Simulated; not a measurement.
# Single-point calculation, with input and output: NbSiAs

- system: NbSiAs (6 atoms in the cell)
- method: DFT r2SCAN, scalar-relativistic, plane waves, PAW, no spin polarisation

The structure derives from an entry of the Crystallography Open Database. Figures and captions count atoms from 1; the log counts them from 0 in places.

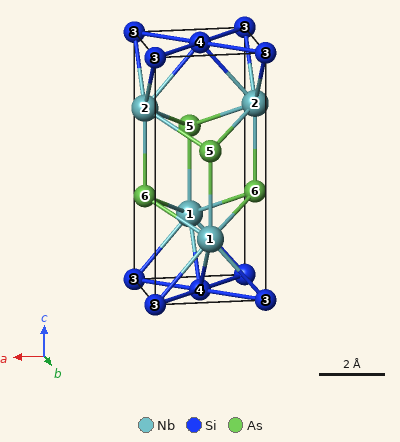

**Figure 1.** The structure as given in the input (ball-and-stick view of the cell of the calculation, seen at an oblique angle; atoms are numbered from 1 in the order of the input).

### The input
```yaml
crystal:
  lattice:
    - [3.4908004822, 0.0, 0.0]
    - [0.0, 3.4908004822, 0.0]
    - [0.0, 0.0, 7.8992010912]
  atoms:
    - { symbol: Nb, position: [0.5, 0.0, 0.2558] }
    - { symbol: Nb, position: [0.0, 0.5, 0.7442] }
    - { symbol: Si, position: [0.0, 0.0, 0.0] }
    - { symbol: Si, position: [0.5, 0.5, 0.0] }
    - { symbol: As, position: [0.5, 0.0, 0.6117] }
    - { symbol: As, position: [0.0, 0.5, 0.3883] }
basis:
  ecutwfc: 500
  ecutrho_ratio: 4
kpoints:
  mp_grid: { grid: [8, 8, 4] }
hamiltonian:
  xc: r2scan
scf:
  occupations: { method: gaussian, width: 0.05 }
output:
  forces: true
  stress: true
  eigenvalues: true
```

Launch command:
```bash
dft run input.yaml --threads 8 --pin off --max-ram 15360MiB --backend cpu --events-out ev --progress --plain --runs-dir out
```

### The program's output
```
Engine: dft, x86_64-unknown-linux-gnu
Pseudopotentials: kind: paw
Pseudopotential: Nb, paw, valence charge 13, recommended cutoff 500 eV (meta_gga), Nb.paw
Pseudopotential: Si, paw, valence charge 4, recommended cutoff 500 eV (meta_gga), Si.paw
Pseudopotential: As, paw, valence charge 15, recommended cutoff 500 eV (meta_gga), As.paw
Functional definition: r2SCAN
  parameter k0 = 0.174
  parameter k1 = 0.065
  parameter a1 = 4.9479
  exchange = r2scan_x(k0 = k0, k1 = k1, a1 = a1)
  correlation = r2scan_c
Crystal: 6 atoms, lattice volume = 96.257 Å³
Basis set: ecut = 500 eV, 2413 PW (Γ), exchange–correlation on 108×108×240 points (64 copies of the dense FFT grid, shifted against one another)
Bands: 39, of which v1, the nominal top of the filled ones, is band 32 counted from 1 (31 counted from 0)
Symmetry: 16 space group operations
Space group: P4/nmm (ITA 129), of the structure as read, at distance tolerance 4.6e-5 Å
k-points: 45 of 256
Non-local potential: Nb, projectors of the file, l = 0: 3, l = 1: 2, l = 2: 2, l = 3: 1
Non-local potential: Si, projectors of the file, l = 0: 2, l = 1: 2, l = 2: 2
Non-local potential: As, projectors of the file, l = 0: 2, l = 1: 2, l = 2: 3, l = 3: 1
PAW form: soft (Blöchl's): semilocal exchange-correlation on the pseudo side does not see the compensation charge
PAW frozen core: Nb, regenerated for the run's functional (the file was generated under x = pbe(κ = 0.804, μ = 0.2195149727645171), c = pbe(β = 0.06672455060314922))
PAW frozen core: Si, regenerated for the run's functional (the file was generated under x = pbe(κ = 0.804, μ = 0.2195149727645171), c = pbe(β = 0.06672455060314922))
PAW frozen core: As, regenerated for the run's functional (the file was generated under x = pbe(κ = 0.804, μ = 0.2195149727645171), c = pbe(β = 0.06672455060314922))
PAW one-centre angular grid: Nb, 590 points (default); XC on 160 Gauss nodes
PAW one-centre angular grid: Si, 302 points (default); XC on 160 Gauss nodes
PAW one-centre angular grid: As, 590 points (default); XC on 160 Gauss nodes
Initial density: superposition of atomic densities (neutral atoms: chi_scale 0, normalization atom), corrected by the library's trained network
Initial wavefunctions: pseudopotential atomic-orbital guess
Functional: x = r2scan, c = r2scan; τ floored in thin density (d = 2e-4 eV/Å³)
SCF iter   1: F=—  HF=-20138.319491 eV  |F-HF|=—  |Δ(HF+E_count)|=         —  Δρ=8.65e-3  dr2=1.07e-1  dr2_τ=5.05e-2  ethr=1.77e-3  ⟨swp⟩=6.6  Hψ=7078  notcnv=0  defer=1
preconditioner: auto → Kerker (q_TF=auto, 2.549 Å⁻¹)  [metal: Δε(μ)=0.036 eV  Ē_g=7.763 eV  σ=0.050 eV  W_gap=0.36  n_scr=30 (ndim 8)  ℏωp=20.0 eV  f_vac=0.000  D(μ)=1.86/eV (n_scr^D=8)]
SCF iter   2: F=—  HF=-20138.403938 eV  |F-HF|=—  |Δ(HF+E_count)|=   8.44e-2  Δρ=4.67e-3  dr2=1.82e-2  dr2_τ=1.78e-3  ethr=1.68e-4  ⟨swp⟩=3.0  Hψ=3708  notcnv=0  defer=72
preconditioner: auto → Resta (q_TF=auto, 2.549 Å⁻¹)  ε∞=7.7  [insulator: Δε(μ)=0.082 eV  Ē_g=7.719 eV  σ=0.050 eV  W_gap=0.67  n_scr=30 (ndim 8)  ℏωp=20.0 eV  f_vac=0.000  D(μ)=0.89/eV (n_scr^D=2)  ε∞_Penn≈7.7]
SCF iter   3: F=—  HF=-20138.407724 eV  |F-HF|=—  |Δ(HF+E_count)|=   3.79e-3  Δρ=2.08e-3  dr2=2.65e-3  dr2_τ=8.60e-5  ethr=2.84e-5  ⟨swp⟩=2.1  Hψ=2047  notcnv=0  defer=27
automatic band count: iteration 3 solves 38 bands in place of 39: the levels show a gap, and the empty bands left out lie too high to hold charge; the band table lists the bands solved (type scf.n_extra_bands for more)
SCF iter   4: F=—  HF=-20138.408816 eV  |F-HF|=—  |Δ(HF+E_count)|=   1.09e-3  Δρ=4.11e-4  dr2=1.08e-4  dr2_τ=7.06e-6  ethr=4.14e-6  ⟨swp⟩=2.3  Hψ=2490  notcnv=0  defer=27
SCF iter   5: F=—  HF=-20138.408886 eV  |F-HF|=—  |Δ(HF+E_count)|=   7.04e-5  Δρ=1.01e-4  dr2=8.59e-6  dr2_τ=7.53e-7  ethr=1.69e-7  ⟨swp⟩=2.4  Hψ=2825  notcnv=0  defer=27
SCF iter   6: F=—  HF=-20138.408890 eV  |F-HF|=—  |Δ(HF+E_count)|=   4.05e-6  Δρ=3.03e-5  dr2=1.08e-6  dr2_τ=9.90e-8  ethr=1.34e-8  ⟨swp⟩=2.4  Hψ=2937  notcnv=0  defer=27
SCF iter   7: F=-20138.408890 eV  HF=-20138.408890 eV  |F-HF|=6.89e-9  |Δ(HF+E_count)|=   4.54e-7  Δρ=7.47e-6  dr2=8.31e-8  dr2_τ=3.21e-9  ethr=1.56e-10  ⟨swp⟩=5.0  Hψ=6949  notcnv=0
SCF 1 converged in 7 iterations: F = -20138.408890 eV  dr2 = 8.31e-8
  greatest PAW one-centre occupation: 1.000 electrons in one spin orbital (limit 2), on the Nb atom at site 1 (counted from 0), in its partial waves of l = 0
```

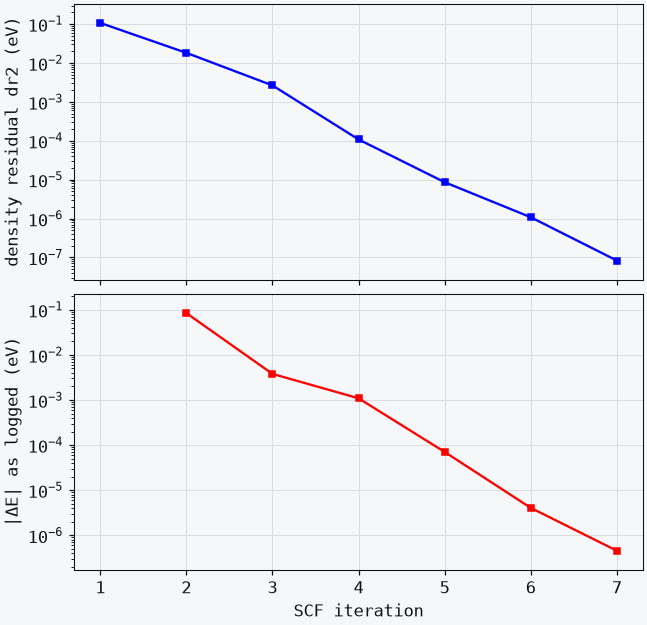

**Figure 2.** Convergence of the self-consistent field: density residual dr2 and size of the energy change against the SCF iteration. The residual falls at every step.

```
SCF converged after 7 iterations
Free energy (F): -20138.408890 eV
Harris-Foulkes:  -20138.408890 eV  (|F-HF|=6.89e-9)
Internal energy: -20138.408018 eV  (E = F + TS)
E sigma→0 (E₀):  -20138.408454 eV
Entropy (-TS):   -0.000873 eV (-0.145 meV/atom)
Fermi energy:    15.154533 eV
--- Per-component energies (eV) ---
  E_band       = -527.893774
  E_kinetic    = 1083.667033
  E_local      = -5742.904552  (includes V_loc(G=0)·N_el)
  E_nonlocal   = -1052.072303
  E_hartree    = 2836.363338
  E_xc         = -596.403589
  E_vxc        = -749.460599  (∫ρ·V_xc dr)
  E_paw        = -10915.660211  (= ΣΔE_a)
  E_vpaw       = 217.697072  (= ΣTr[D̂ρ^β])
  E_aug_tail   = 0.000007  (compensation charges beyond the density's cutoff)
  E_vtau       = 42.466769  (kinetic-family band-sum trace: ∫τ·v_τ [+ j·A + Jᵃ·Aᵃ] dr)
  E_ewald      = -5747.945197
  E_core_change = -3.452543  (= ΣΔE_core)
  E_smearing   = -0.000873  (= −TS)
  E_closure    = -0.000000  (closes the sum)
  Σ components = -20138.408890   (vs F -20138.408890, Δ=0.00e0)
--- Forces (eV/Å), atoms counted from 1 ---
  atom   1  Nb     0.00000000     0.00000000    -0.19976597
  atom   2  Nb    -0.00000000     0.00000000     0.19976597
  atom   3  Si     0.00000000     0.00000000     0.00000000
  atom   4  Si    -0.00000000     0.00000000    -0.00000000
  atom   5  As     0.00000000     0.00000000     0.03005424
  atom   6  As    -0.00000000     0.00000000    -0.03005424
  max |Σ_I F_I| component: 1.39e-17 eV/Å
--- Stress (GPa, compression-positive) ---
        1.758166      -0.000000       0.000000
       -0.000000       1.758166       0.000000
        0.000000       0.000000       0.761820
  P = ⅓ Tr σ = 1.4261 GPa (14.261 kbar)
--- Band table (eV; the first three rows and the last of 45) ---
  k-point 0: bands = ["-41.7912", "-41.7903", "-21.4013", "-21.3979", "-21.3942", "-21.3942", "-21.3899", "-21.3820", "-21.3789", "-21.3775", "-21.3763", "-21.3763", "-17.2373", "-17.1901", "-17.1389", "-17.1389", "-17.1334", "-17.1334", "0.6948", "2.6172", "3.7310", "9.8154", "10.4285", "11.4520", "11.4520", "11.4533", "12.3907", "12.9395", "12.9395", "14.3024", "14.5402", "14.5402", "15.9605", "16.0040", "16.2018", "16.7929", "17.2303", "17.2303"]
  k-point 1: bands = ["-41.7911", "-41.7904", "-21.4013", "-21.3979", "-21.3942", "-21.3942", "-21.3899", "-21.3820", "-21.3789", "-21.3775", "-21.3763", "-21.3763", "-17.2309", "-17.1966", "-17.1384", "-17.1384", "-17.1340", "-17.1340", "0.8161", "2.2031", "4.1158", "9.0653", "11.3835", "11.4976", "11.5492", "11.5492", "12.3092", "12.6252", "12.6252", "14.5733", "14.9877", "14.9877", "15.3532", "16.0297", "16.1736", "16.9740", "16.9740", "16.9946"]
  k-point 2: bands = ["-41.7908", "-41.7907", "-21.4013", "-21.3979", "-21.3942", "-21.3942", "-21.3899", "-21.3820", "-21.3789", "-21.3775", "-21.3763", "-21.3763", "-17.2195", "-17.2081", "-17.1376", "-17.1376", "-17.1348", "-17.1348", "0.9967", "1.8299", "4.4112", "8.6522", "11.5510", "11.6990", "11.6990", "12.1521", "12.2201", "12.3174", "12.3174", "14.2826", "15.4628", "15.5104", "15.5104", "16.0759", "16.1248", "16.5787", "16.5787", "16.9713"]
  k-point 44: bands = ["-41.7689", "-41.7689", "-21.4009", "-21.4009", "-21.4004", "-21.4004", "-21.3801", "-21.3801", "-21.3778", "-21.3778", "-21.3713", "-21.3713", "-17.2884", "-17.2884", "-17.2855", "-17.2855", "-17.1612", "-17.1612", "3.8946", "3.8946", "7.1563", "7.1563", "8.1752", "8.1752", "9.0260", "9.0260", "12.2489", "12.2489", "12.4758", "12.4758", "12.4825", "12.4825", "16.3322", "16.3322", "17.6771", "17.6771", "18.8232", "18.8232"]
```

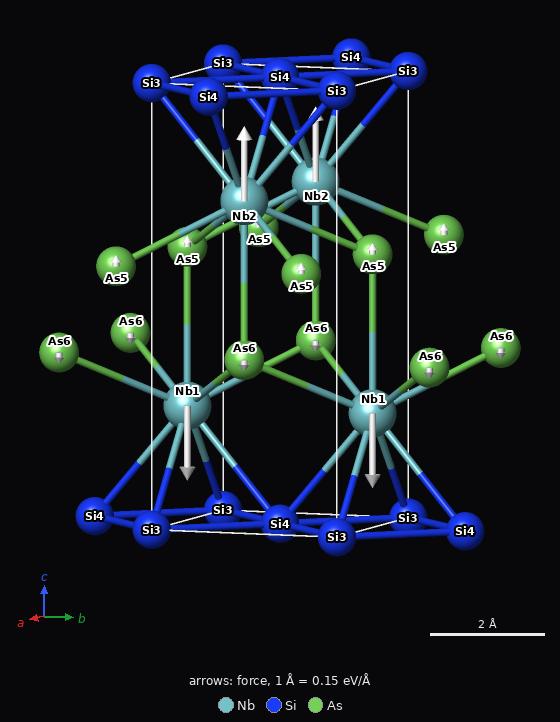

**Figure 3.** Forces on the atoms as white arrows (ball-and-stick view of the cell of the calculation, seen slightly off an axis; bonded neighbours outside the cell are drawn too; atoms are numbered from 1 in the order of the input). The largest act on Nb1, Nb2 (0.20 eV/Å). The geometry is not a stationary point of this energy.

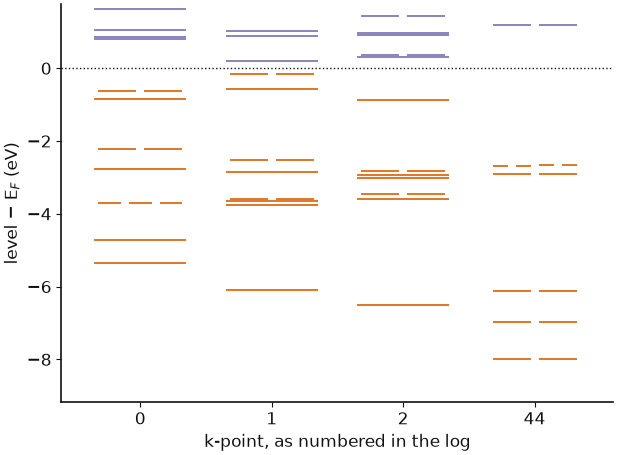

**Figure 4.** Kohn–Sham levels near the Fermi level (dotted) at the few k-points that the log prints; levels within 0.02 eV of each other stand side by side. The system is metallic on the full mesh.

### Key numbers

| quantity | value |
| --- | --- |
| outcome | converged |
| space group (tolerance 0.01 Å) | P4/nmm (129) |
| electrons treated | 64 |
| free energy | −20138.4089 eV |
| Fermi energy | 15.155 eV |
| gap on the k-point mesh | none (metallic) |
| pressure | 1.43 GPa |
| largest force (length of the vector) | 0.200 eV/Å |
| hardware | 8 threads of Intel Xeon (Granite Rapids), 32 GiB of memory available, shared host |
| wall time | 1.7 s (CPU time 12 s) |
| peak memory | 0.88 GiB |
